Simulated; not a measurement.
## V_Mg in MgF2 (P4_2/mnm): charge-transition levels and formation energies

Charge states of V_Mg in MgF2 (P4_2/mnm), set against the band edges. Model: a cell of 96 host atoms with 1 Mg taken out.

Calculated with an electronic-structure code; place-levels on PBEsol runs: charge-transition levels and formation energies with image-charge correction and potential alignment at the atomic sites; PAW set soft_1.

## (1) Set-up

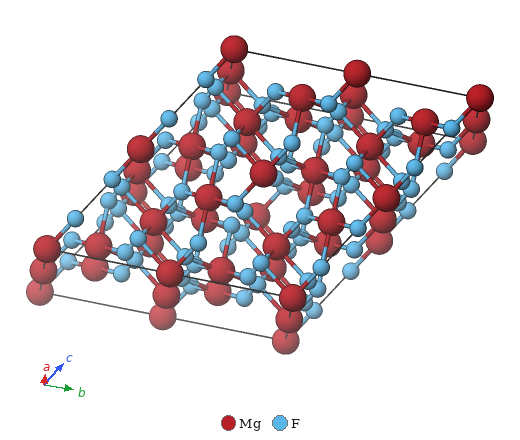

The starting structure, seen from a free direction (magnesium red, fluorine blue). Some periodic images of atoms are drawn too.

The cell holds 95 atoms: 31 Mg and 64 F. Its edges and angles: a = 11.119 Å, b = 11.119 Å, c = 13.122 Å, α = 53.8°, β = 53.8°, γ = 72.3°. It derives from MgF2 (space group P4_2/mnm). Nearest the centre at fractional (0.500, 0.500, 0.500): F77 at 1.99 Å, F92 at 1.99 Å, F24 at 2.00 Å, F20 at 2.00 Å, F79 at 2.00 Å, F83 at 2.00 Å, Mg16 at 3.06 Å, Mg76 at 3.06 Å.

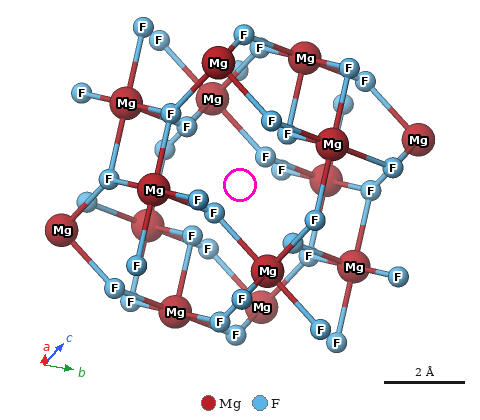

The atoms within 5 Å of the centre. A ring marks the centre wherever it is empty.

Known beforehand: the electronic dielectric constant, (2.03, 2.03, 2.06), and the static one, (5.73, 5.73, 4.84), from a response run on this crystal (DFPT, PBEsol) at that run's own cell.

The cell's shortest repeat is 11.1 Å.

## (2) What was run first

A transition level is the Fermi level at which two charge states cost the same, so each charge needs its own total energy, at its own relaxed structure.

Each atom starts 0.05 Å or so off its site in a random direction: a symmetric start keeps its symmetry, and would miss off-centre moves and Jahn–Teller distortions. Forces are taken at one point at (¼, ¼, ¼). The cell holds 2 electrons more than the neutral one, with a uniform background that keeps it neutral on the whole.

The sampling was tested on the host first: at the k-points planned (1x1x1 shifted 0.25 0.25 0.25) its energy lies 0.000 eV an atom from the dense-mesh value, under the bound of 0.02 eV set for this test; that bounds the host's error, not the defect's.

One state's input; the others differ in charge, spin, start and seed, and in occupations where the table says so.

Input file qm2.relax/input.yaml:

```yaml
crystal:
  lattice:
    - [0.0, 9.27873723, 6.12728237]
    - [9.27873723, 0.0, 6.12728237]
    - [9.27873723, 9.27873723, 0.0]
  atoms:
    - { symbol: Mg, position: [0.125, 0.125, 0.125] }
    - { symbol: Mg, position: [0.375, 0.375, 0.375] }
[... 11 atom lines left out ...]
    - { symbol: Mg, position: [0.375, 0.375, 0.875] }
[... 1 atom line left out ...]
    - { symbol: Mg, position: [0.25, 0.25, 0.75] }
[... 3 atom lines left out ...]
    - { symbol: F, position: [0.47326869, 0.27673131, 0.625] }
[... 3 atom lines left out ...]
    - { symbol: F, position: [0.27673131, 0.47326869, 0.625] }
[... 1 atom line left out ...]
    - { symbol: Mg, position: [0.375, 0.875, 0.375] }
[... 7 atom lines left out ...]
    - { symbol: F, position: [0.25, 0.75, 0.40173131] }
[... 2 atom lines left out ...]
    - { symbol: Mg, position: [0.125, 0.625, 0.625] }
[... 4 atom lines left out ...]
    - { symbol: F, position: [0.25, 0.75, 0.59826869] }
[... 7 atom lines left out ...]
    - { symbol: Mg, position: [0.875, 0.375, 0.375] }
[... 7 atom lines left out ...]
    - { symbol: F, position: [0.75, 0.25, 0.40173131] }
[... 2 atom lines left out ...]
    - { symbol: Mg, position: [0.625, 0.125, 0.625] }
[... 4 atom lines left out ...]
    - { symbol: F, position: [0.75, 0.25, 0.59826869] }
[... 6 atom lines left out ...]
    - { symbol: Mg, position: [0.625, 0.625, 0.125] }
[... 2 atom lines left out ...]
    - { symbol: Mg, position: [0.75, 0.75, 0.25] }
    - { symbol: F, position: [0.5, 0.5, 0.34826869] }
[... 1 atom line left out ...]
    - { symbol: F, position: [0.72326869, 0.52673131, 0.375] }
[... 3 atom lines left out ...]
    - { symbol: F, position: [0.52673131, 0.72326869, 0.375] }
[... 1 atom line left out ...]
    - { symbol: Mg, position: [0.625, 0.625, 0.625] }
[... 6 atom lines left out ...]
    - { symbol: F, position: [0.5, 0.5, 0.65173131] }
[... 2 atom lines left out ...]
    - { symbol: F, position: [0.77673131, 0.97326869, 0.625] }
  host:
    repeats: [2, 2, 2]
    atoms:
      - { symbol: Mg, position: [0.25, 0.25, 0.25] }
      - { symbol: Mg, position: [0.75, 0.75, 0.75] }
      # ... 10 more atoms of the perfect host
total_charge: -2
basis:
  ecutwfc: 420
  xc_grid: 2
hamiltonian:
  xc: pbesol
  pseudopotentials: { kind: paw, paw: { folder: soft_1 }, xc_functional: pbe }
kpoints:
  mp_grid: { grid: [1, 1, 1], shift: [0.25, 0.25, 0.25] }
scf:
  occupations: { method: fixed }
  max_iter: 80
output:
  forces: true
  charged_corrections:
    epsilon: [2.03, 2.03, 2.06]
    static_epsilon: [5.73, 5.73, 4.84]
    defect_position: [0.5, 0.5, 0.5]
relax:
  f_tol: 0.02
  max_steps: 80
  random_displacement: { amplitude: 0.05, seed: 5770 }
checkpoint:
  write: "../qm2.relax.run"
  compress: false
  write_wavefunctions: true
  write_every: 100000
```

Started as:

```bash
$ dft run input.yaml --threads 8 --pin off --max-ram 15073MiB --backend cpu --events-out ev --progress --plain --runs-dir out
```

Defect states can disperse in a cell of this size, so the energy is taken again at a 2×2×2 shifted mesh, on the relaxed structure.

The run of this state that the levels use, under PBEsol:

Input file qm2.point/input.yaml:

```yaml
crystal:
  checkpoint: "../qm2.relax.run"
  host: checkpoint
total_charge: -2
basis:
  ecutwfc: 420
  xc_grid: 2
hamiltonian:
  xc: pbesol
  pseudopotentials: { kind: paw, paw: { folder: soft_1 }, xc_functional: pbe }
kpoints:
  mp_grid: { grid: [2, 2, 2], shift: [0.5, 0.5, 0.5] }
scf:
  occupations: { method: fermi_dirac, width: 0.01 }
  max_iter: 80
output:
  forces: true
  eigenvalues: true
  charged_corrections:
    epsilon: [2.03, 2.03, 2.06]
    static_epsilon: [5.73, 5.73, 4.84]
    defect_position: [0.5, 0.5, 0.5]
  eigenstates: { localisation: true }
  populations: true
checkpoint:
  read: "../qm2.relax.run"
  write: "../qm2.point.run"
  compress: false
  write_wavefunctions: false
  write_every: 100000
```

Relaxations under PBEsol at one point at (¼, ¼, ¼); times on 8 threads of Arm Neoverse V1, shared host:

```csv
charge,moment (μB),occupations,outcome,steps,largest displacement against the far atoms (Å),time
−2,0,fixed,converged,5,0.26,75 s
−1,1,fixed,converged,6,0.20,7 min
0,0,fixed,not converged,-,-,70 s
0,0,fermi-dirac,converged,5,0.20,2.3 min
+1,1,fixed,not converged,-,-,3.4 min
+1,1,fermi-dirac,converged,8,0.21,13 min
0,2,fixed,converged,4,0.20,4.8 min
```

Single points under PBEsol at a 2×2×2 shifted mesh; times on 8 threads of Arm Neoverse V1, shared host:

```csv
charge,moment (μB),occupations,outcome,time
−2,0,fermi-dirac,converged,98 s
−1,1,fermi-dirac,converged,7.8 min
0,0,fermi-dirac,converged,2.8 min
+1,1,fermi-dirac,converged,8.1 min
0,2,fermi-dirac,converged,8.5 min
```

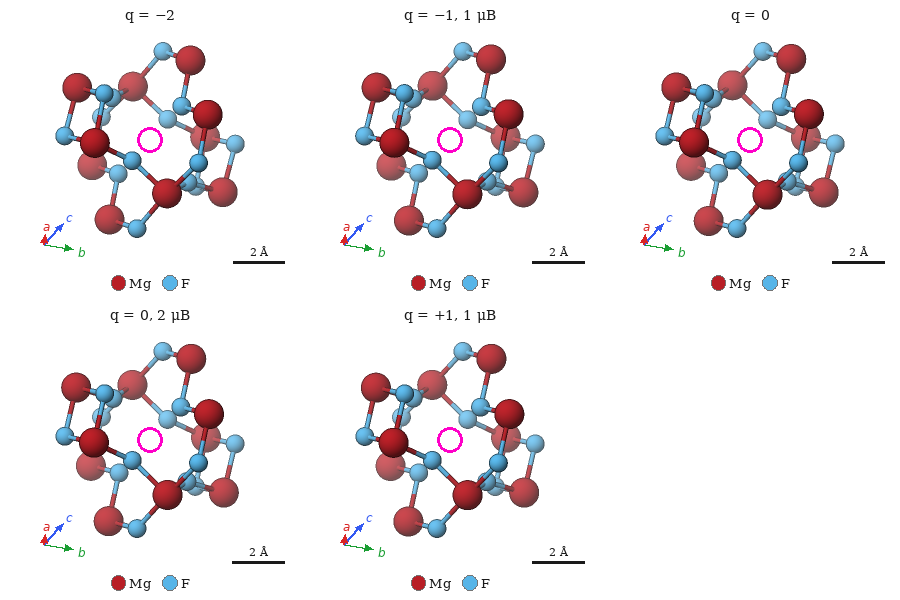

The structures near the centre after relaxation with PBEsol, by charge. A ring marks the centre wherever it is empty.

Distances (Å) from the ideal centre to the nearest atoms after relaxation with PBEsol:

```csv
charge,moment (μB),1.,2.,3.,4.,5.,6.
−2,0,F 2.07,F 2.08,F 2.26,F 2.26,F 2.27,F 2.27
−1,1,F 2.04,F 2.04,F 2.20,F 2.20,F 2.20,F 2.21
0,0,F 2.03,F 2.03,F 2.20,F 2.20,F 2.21,F 2.21
0,2,F 2.00,F 2.01,F 2.19,F 2.20,F 2.20,F 2.21
+1,1,F 2.01,F 2.01,F 2.19,F 2.19,F 2.20,F 2.21
```

## (3) place-levels, PBEsol

A charged cell interacts with its images and the background, and its potential has another zero than the host's. place-levels removes the first by a point-charge model, screened by the static dielectric constant since the ions have relaxed around the charge, and the second by comparing potentials at atoms far from the defect.

The host is a run of the defect-free crystal in the same cutoffs, grids and k-points, so that basis and sampling errors cancel in part in the differences. Its band edges come from a run of the primitive cell that searches the zone for them. The host is run in a cell of 48 atoms on a matching mesh. Chemical potentials are energies per atom of Mg (hcp), run with the same functional and cutoff.

Input file levels.point.yaml:

```yaml
host:
  run: host.point.run
  levels_from: { run: edges.point.run }
states: [qm2.point.run, qm1_M1.point.run, q0.point.run, qp1_M1.point.run, q0_M2.point.run]
geometry_from:
  qm2.point.run: qm2.relax.run
  qm1_M1.point.run: qm1_M1.relax.run
  q0.point.run: q0.relax_smeared.run
  qp1_M1.point.run: qp1_M1.relax_smeared.run
  q0_M2.point.run: q0_M2.relax.run
  host.point.run: host.relax.run
chemical_potentials:
  Mg:
    energy: -1912.054729
    dataset: "<sha256 of the dataset>"
epsilon: [2.03, 2.03, 2.06]
static_epsilon: [5.73, 5.73, 4.84]
vertical:
  - { from: qm2.point.run, to: qm2.point_neutral.run }
  - { from: qm1_M1.point.run, to: qm1_M1.point_neutral.run }
  - { from: qp1_M1.point.run, to: qp1_M1.point_neutral.run }
```

Started as:

```bash
$ dft place-levels levels.point.yaml -- --threads 8 --pin off --max-ram 15073MiB
```

Numbers of over 12 decimals in the logs are rounded to 6 here.

Log:

```text
[... repeated set-up lines and file paths are left out, and long positions are rounded to six places ...]
(+1/0) 0.000 eV above the valence edge (-0.356 eV without the band-filling correction), 6.887 eV under the conduction edge
(0/-1) 0.493 eV above the valence edge, 6.394 eV under the conduction edge
(-1/-2) 1.619 eV above the valence edge, 5.268 eV under the conduction edge
formation energy of charge +1: +13.219 eV with the Fermi level at the valence edge
formation energy of charge 0: +13.219 eV with the Fermi level at the valence edge
formation energy of charge -1: +13.712 eV with the Fermi level at the valence edge
formation energy of charge -2: +15.332 eV with the Fermi level at the valence edge
vertical -2 to 0: no energy, since no alignment is typed
  the change from vertical[0].from (qm2.point.run) to vertical[0].to (qm2.point_neutral.run): by its potential at epsilon [2.03, 2.03, 2.06] it stands at 0.500 0.501 0.500, with an rms radius of about 4.2 Å (2.4 2.4 2.6 Å across the planes of the cell's [...]
vertical -1 to 0: no energy, since no alignment is typed
  the change from vertical[1].from (qm1_M1.point.run) to vertical[1].to (qm1_M1.point_neutral.run): by its spins about the atoms it stands at 0.500 0.500 0.500, with an rms radius of about 3.0 Å (1.6 1.6 1.8 Å across the planes of the cell's vectors); [...]
vertical +1 to 0: no energy, since no alignment is typed
  the change from vertical[2].from (qp1_M1.point.run) to vertical[2].to (qp1_M1.point_neutral.run): by its potential at epsilon [2.03, 2.03, 2.06] it stands at 0.540 0.502 0.468, with an rms radius of about 4.9 Å (2.9 2.7 3.0 Å across the planes of the cell's [...]
[...]
of states[3] (qp1_M1.point.run): it parts from the run at its places by a charge that spreads by about 3 Å along one vector (1.6 Å or more is wide), by its potential at epsilon [2.03, 2.03, 2.06], taken for that of held ions (one typed too small widens it), [...]
  of states[1] (qm1_M1.point.run): it parts from the run at its places by a charge that spreads by about 1.8 Å along one vector (1.6 Å or more is wide), by the spins about the atoms, where the cell does not tell a trapped carrier from a band state. [...]
  of states[0] (qm2.point.run): it parts from the run at its places by a charge that spreads by about 2.6 Å along one vector (1.6 Å or more is wide), by its potential at epsilon [2.03, 2.03, 2.06], taken for that of held ions (one typed too small widens it), [...]
  of vertical[0].from (qm2.point.run): it parts from the run at its places by a charge that spreads by about 2.6 Å along one vector (1.6 Å or more is wide), by its potential at epsilon [2.03, 2.03, 2.06], taken for that of held ions (one typed too small [...]
  vertical[0].to (qm2.point_neutral.run): levels filled in part (TS 0.015 eV): its energy is of no whole electron's
  vertical[1].from (qm1_M1.point.run): levels filled in part (TS 0.010 eV): its energy is of no whole electron's
  of vertical[1].from (qm1_M1.point.run): it parts from the run at its places by a charge that spreads by about 1.8 Å along one vector (1.6 Å or more is wide), by the spins about the atoms, where the cell does not tell a trapped carrier from a band state. [...]
  vertical[1].to (qm1_M1.point_neutral.run): levels filled in part (TS 0.019 eV): its energy is of no whole electron's
  vertical[2].from (qp1_M1.point.run): levels filled in part (TS 0.011 eV): its energy is of no whole electron's
  of vertical[2].from (qp1_M1.point.run): its moments are held at its close (magnetization.spin_locking), by a field of 0.034 eV a Bohr magneton, and its energy and levels are of the state that this holds: a run that lets them go can end lower; [...]
  vertical[2].to (qp1_M1.point_neutral.run): levels filled in part (TS 0.022 eV): its energy is of no whole electron's
```

It took 0.73 s on 8 threads of Arm Neoverse V1, shared host.

Levels between the charges placed, in eV above the valence top:

```csv
,gap (eV),(+1/0),(0/−1),(−1/−2)
PBEsol,6.89,0.00,0.49,1.62
```

Corrections by state:

```csv
charge,moment (μB),image terms and alignment (eV),band filling (eV),ε used,"over the lowest of its charge, as the program ranks them, band filling apart (eV)"
+1,1.0,-0.019,-0.356,"principal values (4.84, 5.73, 5.73)",0.000
0,2.0,0.000,-,-,0.000
−1,1.0,0.592,-,"principal values (4.84, 5.73, 5.73)",0.000
−2,0.0,1.881,-,"principal values (4.84, 5.73, 5.73)",0.000
0,0.0,0.000,-,-,0.137
```

The charged structures listed were also run neutral, and place-levels reads from each pair, by the potential or the spins, how wide the charge is by which they differ; that can be the carrier of either run.

```csv
charge,rms radius (Å),spread where it is widest against the cell (Å),wide from (Å),reading
+1,4.9,3.00,1.55,wide
−1,3.0,1.84,1.55,wide
−2,4.2,2.64,1.55,wide
```

The neutral runs of these pairs need not share the spin of the lowest neutral state, and very wide values only mean spread over the cell.

From the program's caveats on the states, each cut to its opening words:

- charge +1 (1 μB): it parts from the run at its places by a charge that spreads by about 3 Å along one vector (1.6 Å or more is wide), by its potential at epsilon [2.03, 2.03, [...]
- charge +1 (1 μB): a band-filling correction moves a carrier to the host's band edge, which changes its energy by -0.356 eV
- charge +1 (1 μB): its moments are held at its close (magnetization.spin_locking), by a field of 0.034 eV a Bohr magneton, and its energy and levels are of the state that this [...]
- charge −1 (1 μB): it parts from the run at its places by a charge that spreads by about 1.8 Å along one vector (1.6 Å or more is wide), by the spins about the atoms, where the [...]
- charge −1 (1 μB): its alignment with the host at atomic sites is doubtful: the mean over the far sites moves by -0.0501 eV from their farther parts to their nearer, more than [...]
- charge −2: it parts from the run at its places by a charge that spreads by about 2.6 Å along one vector (1.6 Å or more is wide), by its potential at epsilon [2.03, 2.03, [...]
- charge −2: its alignment with the host at atomic sites is doubtful: the mean over the far sites moves by -0.0660 eV from their farther parts to their nearer, more than [...]

Chemical potentials of the elements' reference phases, run alike. Formation energies (elemental references), with the Fermi level at the valence top and at the conduction bottom (gap 6.89 eV):

```csv
charge,at valence top (eV),at conduction bottom (eV),correction included (eV)
+1,13.22,20.11,-0.37
0,13.22,13.22,0.00
−1,13.71,6.83,0.59
−2,15.33,1.56,1.88
```

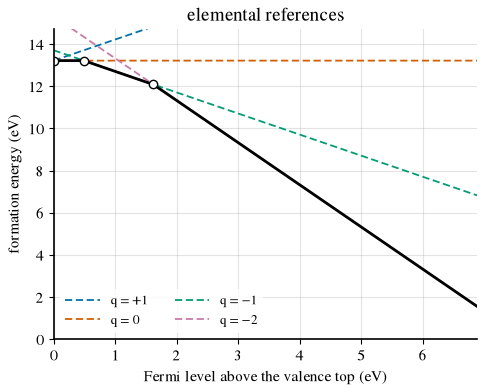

Formation energy against Fermi level; the thick line follows the lowest charge state and circles mark the transition levels.

The charge transition levels (eV, zero at the valence-band top of the host):

```csv
,conduction bottom,valence top
V_Mg,6.89,0.00
```

```csv
,level,energy (eV)
V_Mg,(+1/0),0.00
V_Mg,(0/−1),0.49
V_Mg,(−1/−2),1.62
```

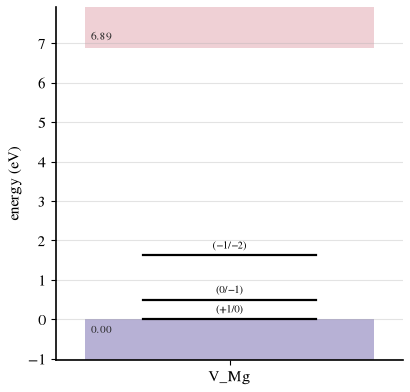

Charge transition levels. Shaded: valence and conduction bands.

## (4) Results

| Item | Value |
| --- | --- |
| gap of the host | 6.89 eV (PBEsol) |
| level (plus 1/0) | 0.00 eV above the valence top (-0.36 eV above the valence top without the band-filling term) |
| level (0/minus 1) | 0.49 eV above the valence top |
| level (minus 1/minus 2) | 1.62 eV above the valence top |
| lowest of the charges placed, just above the valence top (0.02 eV) | 0 |
| lowest of the charges placed, just below the conduction bottom (0.02 eV) | −2 |
| lowest formation energy at mid-gap of the charges run, elemental references | 8.44 eV |

**Reading.** Of the charges placed (−2, −1, 0 and +1), the lowest changes at 0.49 eV (0/−1) and 1.62 eV (−1/−2) above the valence top, in a gap of 6.89 eV. (0/−1) lies nearer to a band edge than the share of the finite-size correction in it (0.59 eV), and that correction holds for a localised charge alone. Charges below −2 were not placed, so these runs say nothing of levels that involve them. States placed: +1 at 1 μB; 0 at 2 μB and 0 μB; −1 at 1 μB; −2 at 0 μB. Other spin states or structures, where not listed, weren't placed. The program finds carriers beyond a band edge of the host and adds a band-filling term at charge +1 (-0.36 eV); steps to such a charge show no bound level, and a defect level inside a band would be read the same way. Corrections reach 1.9 eV, so the cell is small for these charges and their levels are rough. The program doubts the alignment of potentials for at least one state, a sign that the cell is small. Keep in mind: PBEsol makes the gap too small and tends to spread out bound carriers; where a gas molecule sets a chemical potential or the host's formation energy, its binding is uncorrected.

[Logs are printed without paths, hosts, clocks, repeated set-up lines and the standing remarks that a program may print on its own settings, such as how far it seeks lower states.]

[Hosts, paths, dates, database ids (printed as entryN), source tags and the programs' standing remarks are cut or masked in the printed files.]

[Where a table of states has a column of steps, it counts the stored structures, which are thinned; the runs took as many ionic steps or more.]

[A defect's name tells the site on which it was built; relaxed atoms can leave that site.]

[For some hosts the program warned that the k-mesh of the response run may be too coarse for force constants and the static dielectric constant; such warnings are not shown here.]
